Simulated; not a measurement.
# The vacancy V_H in MgH2 (Pbcn) at charge −1

Aim: the structure, spin and electronic states of V_H in MgH2 (Pbcn) with charge −1. The model is a cell of 96 host atoms with 1 H taken out.

Calculated with an electronic-structure code; plane-wave PAW DFT, PBEsol; relaxation and single points of a defect supercell at fixed charge in a uniform background.

## Step 1: The starting structure

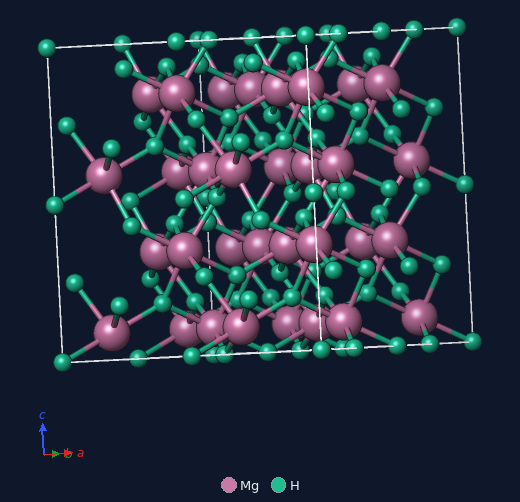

The starting structure, seen slightly off an axis (magnesium pink, hydrogen teal). Bonds to atoms that aren't drawn are left out. Some periodic images of atoms are drawn too.

The cell holds 95 atoms: 32 Mg and 63 H. Cell: a = 8.952 Å, b = 10.787 Å, c = 9.789 Å, α = 90.0°, β = 90.0°, γ = 90.0°. It derives from MgH2 (space group Pbcn). Nearest the centre at fractional (0.635, 0.447, 0.539): Mg62 at 1.90 Å, Mg49 at 1.94 Å, Mg86 at 1.99 Å, H80 at 2.48 Å, H65 at 2.65 Å, H95 at 2.70 Å, H83 at 2.70 Å, H93 at 2.70 Å. The cell carries charge −1.

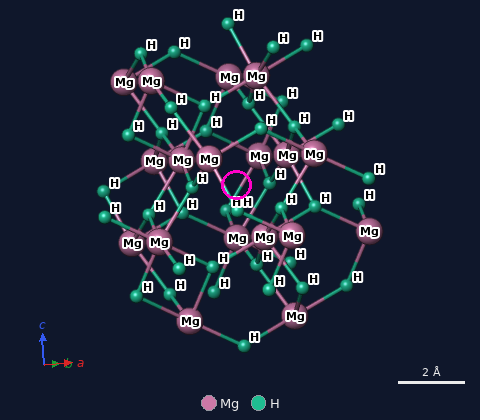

The atoms within 5 Å of the centre. A ring marks the centre wherever it is empty.

The host's dielectric constants go in as inputs: (4.23, 4.33, 4.34) for the electrons alone, (11.82, 11.40, 11.83) with the ions, from a response run on this crystal (DFPT, PBEsol) at that run's own cell.

The cell's shortest repeat is 9.0 Å.

## Step 2: Relaxing the atoms, PBEsol

Each atom starts 0.05 Å or so off its site in a random direction. Forces are taken at one point at (¼, ¼, ¼). The cell holds 1 electron more than the neutral one, with a uniform background that keeps it neutral on the whole.

File qm1.relax/input.yaml:

```yaml
crystal:
  lattice:
    - [8.95206302, 0.0, 0.0]
    - [0.0, 10.78733776, 0.0]
    - [0.0, 0.0, 9.78929049]
  atoms:
    - { symbol: Mg, position: [0.25, 0.41523406, 0.375] }
    - { symbol: Mg, position: [0.0, 0.33476594, 0.125] }
[... 1 atom line left out ...]
    - { symbol: Mg, position: [0.0, 0.16523406, 0.375] }
    - { symbol: H, position: [0.36499793, 0.4469636, 0.21055013] }
[... 1 atom line left out ...]
    - { symbol: H, position: [0.38500207, 0.3030364, 0.46055013] }
[... 3 atom lines left out ...]
    - { symbol: H, position: [0.38500207, 0.1969636, 0.21055013] }
[... 2 atom lines left out ...]
    - { symbol: Mg, position: [0.0, 0.33476594, 0.625] }
[... 2 atom lines left out ...]
    - { symbol: H, position: [0.36499793, 0.4469636, 0.71055013] }
[... 2 atom lines left out ...]
    - { symbol: H, position: [0.13500207, 0.4469636, 0.53944987] }
[... 2 atom lines left out ...]
    - { symbol: H, position: [0.38500207, 0.1969636, 0.71055013] }
[... 4 atom lines left out ...]
    - { symbol: Mg, position: [0.0, 0.66523406, 0.375] }
[... 2 atom lines left out ...]
    - { symbol: H, position: [0.38500207, 0.8030364, 0.46055013] }
[... 1 atom line left out ...]
    - { symbol: H, position: [0.36499793, 0.5530364, 0.46055013] }
[... 1 atom line left out ...]
    - { symbol: H, position: [0.38500207, 0.6969636, 0.21055013] }
[... 3 atom lines left out ...]
    - { symbol: Mg, position: [0.25, 0.58476594, 0.625] }
[... 7 atom lines left out ...]
    - { symbol: H, position: [0.38500207, 0.6969636, 0.71055013] }
[... 1 atom line left out ...]
    - { symbol: Mg, position: [0.75, 0.41523406, 0.375] }
    - { symbol: Mg, position: [0.5, 0.33476594, 0.125] }
[... 1 atom line left out ...]
    - { symbol: Mg, position: [0.5, 0.16523406, 0.375] }
    - { symbol: H, position: [0.86499793, 0.4469636, 0.21055013] }
    - { symbol: H, position: [0.61499793, 0.3030364, 0.28944987] }
    - { symbol: H, position: [0.88500207, 0.3030364, 0.46055013] }
[... 3 atom lines left out ...]
    - { symbol: H, position: [0.88500207, 0.1969636, 0.21055013] }
[... 1 atom line left out ...]
    - { symbol: Mg, position: [0.75, 0.41523406, 0.875] }
    - { symbol: Mg, position: [0.5, 0.33476594, 0.625] }
    - { symbol: Mg, position: [0.75, 0.08476594, 0.625] }
    - { symbol: Mg, position: [0.5, 0.16523406, 0.875] }
    - { symbol: H, position: [0.86499793, 0.4469636, 0.71055013] }
    - { symbol: H, position: [0.61499793, 0.3030364, 0.78944987] }
[... 2 atom lines left out ...]
    - { symbol: H, position: [0.61499793, 0.1969636, 0.53944987] }
    - { symbol: H, position: [0.88500207, 0.1969636, 0.71055013] }
[... 3 atom lines left out ...]
    - { symbol: Mg, position: [0.75, 0.58476594, 0.125] }
    - { symbol: Mg, position: [0.5, 0.66523406, 0.375] }
[... 1 atom line left out ...]
    - { symbol: H, position: [0.61499793, 0.8030364, 0.28944987] }
    - { symbol: H, position: [0.88500207, 0.8030364, 0.46055013] }
[... 1 atom line left out ...]
    - { symbol: H, position: [0.86499793, 0.5530364, 0.46055013] }
[... 1 atom line left out ...]
    - { symbol: H, position: [0.88500207, 0.6969636, 0.21055013] }
    - { symbol: H, position: [0.63500207, 0.5530364, 0.28944987] }
[... 1 atom line left out ...]
    - { symbol: Mg, position: [0.5, 0.83476594, 0.625] }
    - { symbol: Mg, position: [0.75, 0.58476594, 0.625] }
    - { symbol: Mg, position: [0.5, 0.66523406, 0.875] }
[... 1 atom line left out ...]
    - { symbol: H, position: [0.61499793, 0.8030364, 0.78944987] }
[... 2 atom lines left out ...]
    - { symbol: H, position: [0.86499793, 0.5530364, 0.96055013] }
    - { symbol: H, position: [0.61499793, 0.6969636, 0.53944987] }
    - { symbol: H, position: [0.88500207, 0.6969636, 0.71055013] }
    - { symbol: H, position: [0.63500207, 0.5530364, 0.78944987] }
  host:
    repeats: [2, 2, 2]
    atoms:
      - { symbol: Mg, position: [0.5, 0.83046813, 0.75] }
      - { symbol: Mg, position: [0.0, 0.66953187, 0.25] }
      # ... 10 more atoms of the perfect host
total_charge: -1
basis:
  ecutwfc: 420
  xc_grid: 2
hamiltonian:
  xc: pbesol
kpoints:
  mp_grid: { grid: [1, 1, 1], shift: [0.25, 0.25, 0.25] }
scf:
  occupations: { method: fixed }
  max_iter: 80
output:
  forces: true
  charged_corrections:
    epsilon: [4.23, 4.33, 4.34]
    static_epsilon: [11.82, 11.4, 11.83]
    defect_position: [0.635002, 0.446964, 0.53945]
relax:
  f_tol: 0.02
  max_steps: 80
  random_displacement: { amplitude: 0.05, seed: 7940 }
checkpoint:
  write: "../qm1.relax.run"
  compress: false
  write_wavefunctions: true
  write_every: 100000
```

On the command line:

```console
$ dft run input.yaml --threads 4 --pin off --max-ram 7536MiB --backend cpu --events-out ev --progress --plain --runs-dir out
```

Numbers of over 12 decimals in the logs are rounded to 6 here.

What it wrote:

```text
[... repeated set-up lines and file paths are left out, and long positions are rounded to six places ...]
Engine: dft, aarch64-unknown-linux-gnu
Pseudopotentials: kind: paw
Pseudopotential: Mg, paw, valence charge 10, recommended cutoff 420 eV (normal), Mg.paw
Pseudopotential: H, paw, valence charge 1, recommended cutoff 420 eV (normal), H.paw
Functional definition: PBEsol
  exchange = pbesol_x
  correlation = pbesol_c
Crystal: 95 atoms, lattice volume = 945.341 Å³
Basis set: ecut = 420 eV, 18469 PW (Γ), exchange–correlation on 120×150×144 points (8 copies of the dense FFT grid, shifted against one another)
Bands: 287, of which v1, the nominal top of the filled ones, is band 192 counted from 1 (191 counted from 0)
Symmetry: 1 space group operations
k-points: 1
Non-local potential: Mg, projectors of the file, l = 0: 3, l = 1: 2, l = 2: 1
Non-local potential: H, projectors of the file, l = 0: 2, l = 1: 1
PAW form: soft (Blöchl's): semilocal exchange-correlation on the pseudo side does not see the compensation charge
PAW frozen core: Mg, regenerated for the run's functional, and the local potential with it (the file was generated under x = pbe(κ = 0.804, μ = 0.219515), c = pbe(β = 0.066725))
PAW one-centre angular grid: Mg, 110 points (default); XC on 64 Gauss nodes
PAW one-centre angular grid: H, 110 points (default); XC on 64 Gauss nodes
Initial density: superposition of atomic densities (neutral atoms scaled as one to the charged cell's electrons: chi_scale 0, normalization atom), corrected by the library's trained network
Initial wavefunctions: pseudopotential atomic-orbital guess
Functional: x = pbesol(κ = 0.804, μ = 0.123457), c = pbesol(β = 0.046)
SCF iter   1: F=—  HF=-62183.124806 eV  |F-HF|=—  |Δ(HF+E_count)|=         —  Δρ=1.23e-2  dr2=3.19e0  ethr=1.77e-3  ⟨swp⟩=5.0  Hψ=801  notcnv=0  defer=93
preconditioner: auto → Resta (q_TF=auto, 2.348 Å⁻¹)  ε∞=2.6  [insulator: Δε(μ)=1.852 eV  Ē_g=10.766 eV  n_scr=208 (ndim 8)  ℏωp=13.7 eV  f_vac=0.000  ε∞_Penn≈2.6]
SCF iter   2: F=—  HF=-62182.247680 eV  |F-HF|=—  |Δ(HF+E_count)|=   8.77e-1  Δρ=5.87e-3  dr2=5.78e-1  ethr=8.31e-4  ⟨swp⟩=3.0  Hψ=303  notcnv=0  defer=93
SCF iter   3: F=—  HF=-62182.073225 eV  |F-HF|=—  |Δ(HF+E_count)|=   1.74e-1  Δρ=1.11e-3  dr2=1.85e-2  ethr=1.50e-4  ⟨swp⟩=3.0  Hψ=371  notcnv=0  defer=93
SCF iter   4: F=—  HF=-62182.070689 eV  |F-HF|=—  |Δ(HF+E_count)|=   2.54e-3  Δρ=2.23e-4  dr2=1.42e-3  ethr=4.82e-6  ⟨swp⟩=3.0  Hψ=262  notcnv=0  defer=93
SCF iter   5: F=—  HF=-62182.070334 eV  |F-HF|=—  |Δ(HF+E_count)|=   3.55e-4  Δρ=5.88e-5  dr2=4.40e-5  ethr=3.71e-7  ⟨swp⟩=2.0  Hψ=305  notcnv=0  defer=93
SCF iter   6: F=-62182.070347 eV  HF=-62182.070348 eV  |F-HF|=1.55e-6  |Δ(HF+E_count)|=   1.42e-5  Δρ=1.50e-5  dr2=4.69e-6  ethr=2.60e-9  ⟨swp⟩=6.0  Hψ=741  notcnv=0
SCF 1 converged in 6 iterations: F = -62182.070347 eV  dr2 = 4.69e-6
  greatest PAW one-centre occupation: 1.000 electrons in one spin orbital (limit 2), on the Mg atom at site 15 (counted from 0), in its partial waves of l = 0
relax step   1: F+E_penalty+E_count = -62182.07034655 eV  Δ(F+E_penalty+E_count) = +0.000e0 eV  max|allowed force component| = 1.009e0 eV/Å  Δτ_max = 0.0000 Å  (6 SCF iters, dr2 threshold 1.00e-5 eV, accepted)
[... the SCF cycles and remarks between the steps are left out from here to the last step ...]
relax step   2: F+E_penalty+E_count = -62182.86700023 eV  Δ(F+E_penalty+E_count) = -7.967e-1 eV  max|allowed force component| = 3.246e-1 eV/Å  Δτ_max = 0.1948 Å  (5 SCF iters, dr2 threshold 6.36e-5 eV, accepted)
relax step   3: F+E_penalty+E_count = -62182.98387753 eV  Δ(F+E_penalty+E_count) = -1.169e-1 eV  max|allowed force component| = 1.867e-1 eV/Å  Δτ_max = 0.1898 Å  (5 SCF iters, dr2 threshold 6.58e-6 eV, accepted)
relax step   4: F+E_penalty+E_count = -62183.00539650 eV  Δ(F+E_penalty+E_count) = -2.152e-2 eV  max|allowed force component| = 2.908e-2 eV/Å  Δτ_max = 0.0579 Å  (5 SCF iters, dr2 threshold 3.61e-6 eV, accepted)
SCF iter   1: F=—  HF=-62183.007982 eV  |F-HF|=—  |Δ(HF+E_count)|=         —  Δρ=5.16e-4  dr2=3.00e-3  ethr=7.31e-6  ⟨swp⟩=5.0  Hψ=425  notcnv=0  defer=93
SCF iter   2: F=—  HF=-62183.007387 eV  |F-HF|=—  |Δ(HF+E_count)|=   5.95e-4  Δρ=2.65e-4  dr2=6.25e-4  ethr=7.82e-7  ⟨swp⟩=1.0  Hψ=295  notcnv=0  defer=93
SCF iter   3: F=—  HF=-62183.007251 eV  |F-HF|=—  |Δ(HF+E_count)|=   1.36e-4  Δρ=3.07e-5  dr2=1.01e-5  ethr=1.63e-7  ⟨swp⟩=2.0  Hψ=261  notcnv=0  defer=91
SCF iter   4: F=—  HF=-62183.007252 eV  |F-HF|=—  |Δ(HF+E_count)|=   1.07e-6  Δρ=5.94e-6  dr2=2.61e-7  ethr=2.64e-9  ⟨swp⟩=2.0  Hψ=354  notcnv=0  defer=89
SCF iter   5: F=-62183.007253 eV  HF=-62183.007253 eV  |F-HF|=2.00e-9  |Δ(HF+E_count)|=   7.60e-8  Δρ=1.09e-6  dr2=8.48e-9  ethr=2.60e-11  ⟨swp⟩=4.0  Hψ=676  notcnv=0
SCF 5 converged in 5 iterations: F = -62183.007253 eV  dr2 = 8.48e-9
relax step   5: F+E_penalty+E_count = -62183.00725250 eV  Δ(F+E_penalty+E_count) = -1.856e-3 eV  max|allowed force component| = 5.793e-3 eV/Å  Δτ_max = 0.0164 Å  (5 SCF iters, accepted)
NSCF: frozen V_eff on 1 k-points
the band table was solved once a step of the walk had ended and its energy, with any forces and stress, was formed, with the checks that follow a solve (1341 applications of the Hamiltonian). They found nothing against the state; [...]
SCF converged after 5 iterations
Free energy (F): -62183.007253 eV
Harris-Foulkes:  -62183.007253 eV  (|F-HF|=2.00e-9)
Internal energy: -62183.007253 eV  (E = F + TS)
E sigma→0 (E₀):  -62183.007253 eV
Fermi energy:    4.521701 eV
--- Per-component energies (eV) ---
  E_band       = -11871.001606
  E_kinetic    = 3304.401096
  E_local      = -54529.717321  (includes V_loc(G=0)·N_el)
  E_nonlocal   = 3155.403598
  E_hartree    = 19510.970456
  E_xc         = -1494.230454
  E_vxc        = -1942.212591  (∫ρ·V_xc dr)
  E_paw        = -9021.939099  (= ΣΔE_a)
  E_vpaw       = -880.740413  (= ΣTr[D̂ρ^β])
  E_aug_tail   = -0.077939  (compensation charges beyond the density's cutoff)
  E_ewald      = -23109.701183
  E_core_change = 1.883593  (= ΣΔE_core)
  E_smearing   = -0.000000  (= −TS)
  E_closure    = 0.000000  (closes the sum)
  E_deformation_potential = -10.315322  (in the stress; not in F)
  Σ components = -62183.007253   (vs F -62183.007253, Δ=0.00e0)
--- Forces (eV/Å), atoms counted from 1 ---
  atom   1  Mg    -0.00078205    -0.00038353    -0.00204794
  atom   2  Mg     0.00293537    -0.00306776     0.00005607
  [... 30 atoms left out ...]
  atom  33  H      0.00281602    -0.00190333     0.00030619
  [... 15 atoms left out ...]
  atom  49  Mg     0.00076246    -0.00137211    -0.00238646
  [... 12 atoms left out ...]
  atom  62  Mg    -0.00339669    -0.00346845     0.00221434
  [... 2 atoms left out ...]
  atom  65  H      0.00412936     0.00103549    -0.00031707
  [... 3 atoms left out ...]
  atom  69  H     -0.00116889     0.00011133     0.00145544
  [... 10 atoms left out ...]
  atom  80  H      0.00579343    -0.00404182    -0.00000274
  [... 2 atoms left out ...]
  atom  83  H     -0.00233076    -0.00145521     0.00144952
  [... 2 atoms left out ...]
  atom  86  Mg     0.00092468     0.00062870     0.00045393
  [... 6 atoms left out ...]
  atom  93  H     -0.00027375    -0.00084938    -0.00065739
  [... 1 atom left out ...]
  atom  95  H      0.00152867    -0.00006684    -0.00258906
  max |Σ_I F_I| component: 1.81e-5 eV/Å
--- Charged-cell corrections in eV (Makov–Payne, q = -1.000 e, ε = [11.820, 11.400, 11.830]) ---
  F (periodic)     = -62183.007253  (uncorrected; the corrections below are reported, never added to it)
  E_corr1          = +0.176251  (monopole, q²α_M/2ε̄L, of the cell on which ε is isotropic)
  F Makov-Payne    = -62182.831001  (F + E_corr1; no measured alignment; for a localised charge, not one spread in a band: unchecked)
  no potential alignment in this run, which stands beside a crystal: run the host's input off dft write-host-input, and read the two finished runs by dft place-levels (neither reads a slab, a wire or a sheet, whose cell leaves a vacuum)
--- Band table (eV) ---
  k-point 0: bands = ["-71.2161", "-71.1982", "-71.1972", "-71.1950", [... 279 left out ...] "13.0858", "13.1543", "13.1846", "13.3488"]
--- Relaxed structure (5 steps of the walk, 5 accepted, 0 SCFs on fresh bases) ---
  F+E_penalty+E_count = -62183.00725250 eV   max|allowed force component| = 5.793e-3 eV/Å
  atoms:
    - { symbol: Mg, position: [0.250772, 0.412997, 0.376036] }
    - { symbol: Mg, position: [-0.001679, 0.335533, 0.127184] }
    [... 30 atoms left out ...]
    - { symbol: H, position: [0.356154, 0.556188, 0.456930] }
    [... 15 atoms left out ...]
    - { symbol: Mg, position: [0.738830, 0.415076, 0.386356] }
    [... 12 atoms left out ...]
    - { symbol: Mg, position: [0.520863, 0.354147, 0.614106] }
    [... 2 atoms left out ...]
    - { symbol: H, position: [0.874787, 0.450902, 0.719708] }
    [... 3 atoms left out ...]
    - { symbol: H, position: [0.615798, 0.193823, 0.536765] }
    [... 10 atoms left out ...]
    - { symbol: H, position: [0.866531, 0.555245, 0.459073] }
    [... 2 atoms left out ...]
    - { symbol: H, position: [0.634483, 0.553512, 0.286672] }
    [... 2 atoms left out ...]
    - { symbol: Mg, position: [0.742183, 0.576076, 0.621360] }
    [... 6 atoms left out ...]
    - { symbol: H, position: [0.621022, 0.704285, 0.537400] }
    [... 1 atom left out ...]
    - { symbol: H, position: [0.638759, 0.554784, 0.796256] }
```

The job ended after 48 s (4 threads of Arm Neoverse V1, shared host; peak memory 1.7 GiB; 3 min of CPU time).

Step by step:

| step | energy less that of the first step (eV) | largest force component (eV/Å) |
| --- | --- | --- |
| 1 | 0.0000 | 1.0086 |
| 2 | -0.7967 | 0.3246 |
| 3 | -0.9135 | 0.1867 |
| 4 | -0.9350 | 0.0291 |
| 5 | -0.9369 | 0.0058 |

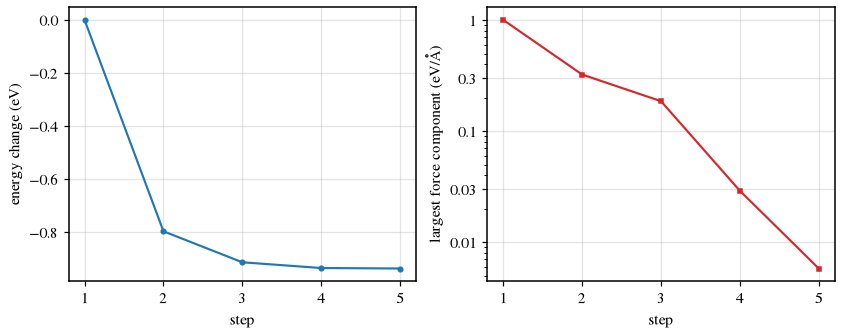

Energy and largest force along the relaxation.

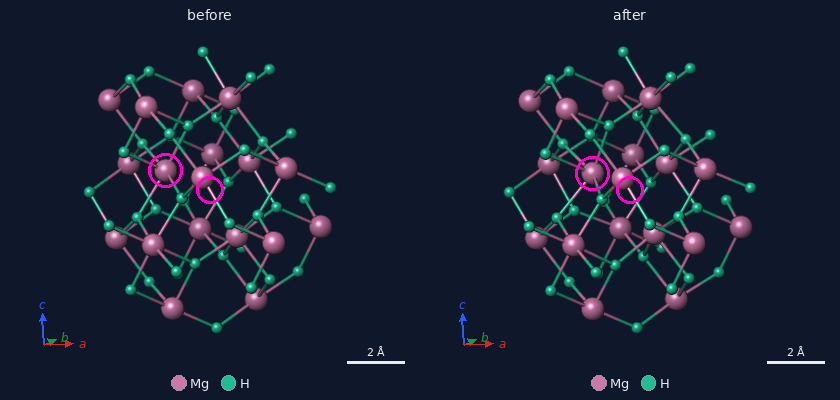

Before and after: the atoms that start within 5 Å of the centre. Mg62, which moves most, is ringed if it is among them. A ring with no atom in it marks the empty centre.

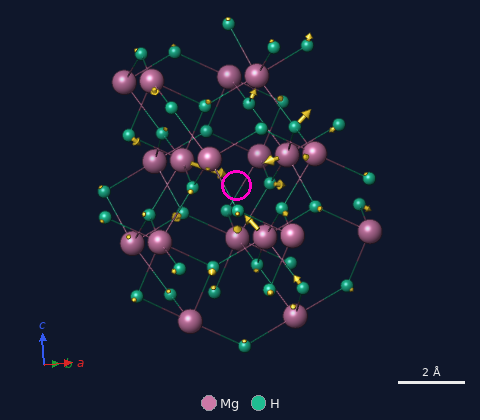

Displacements in the relaxation from the typed sites near the centre, exaggerated, the mean shift taken out; the longest in the cell stands for 0.30 Å. A ring marks the centre wherever it is empty.

The atoms that moved most (Å, from the sites as typed, ahead of the random displacement, the mean shift of all atoms taken out):

| atom | dx | dy | dz | length |
| --- | --- | --- | --- | --- |
| Mg62 | 0.181 | 0.214 | -0.102 | 0.298 |
| Mg49 | -0.106 | 0.003 | 0.115 | 0.157 |
| H65 | 0.082 | 0.047 | 0.094 | 0.133 |
| Mg86 | -0.076 | -0.089 | -0.031 | 0.121 |
| H33 | -0.085 | 0.039 | -0.031 | 0.098 |
| H93 | 0.048 | 0.084 | -0.016 | 0.098 |
| H23 | 0.033 | 0.054 | -0.050 | 0.081 |
| H95 | 0.028 | 0.024 | 0.071 | 0.080 |

The largest force component ends at 0.0058 eV/Å, within the tolerance of 0.02 eV/Å. The energy fell by 0.94 eV, counted from the randomly displaced start.

Neighbours of the ideal centre at the end:

| atom | distance (Å) |
| --- | --- |
| Mg62 | 1.606 |
| Mg49 | 1.797 |
| Mg86 | 1.872 |
| H80 | 2.506 |
| H83 | 2.728 |
| H69 | 2.736 |
| H95 | 2.770 |
| H93 | 2.779 |
| H65 | 2.779 |

(Continued in part 2 of 2.)

[Logs are printed without paths, hosts, clocks, repeated set-up lines and the standing remarks that a program may print on its own settings, such as how far it seeks lower states.]

[Hosts, paths, dates, database ids (printed as entryN), source tags and the programs' standing remarks are cut or masked in the printed files.]

[A defect's name tells the site on which it was built; relaxed atoms can leave that site.]

[For some hosts the program warned that the k-mesh of the response run may be too coarse for force constants and the static dielectric constant; such warnings are not shown here.]
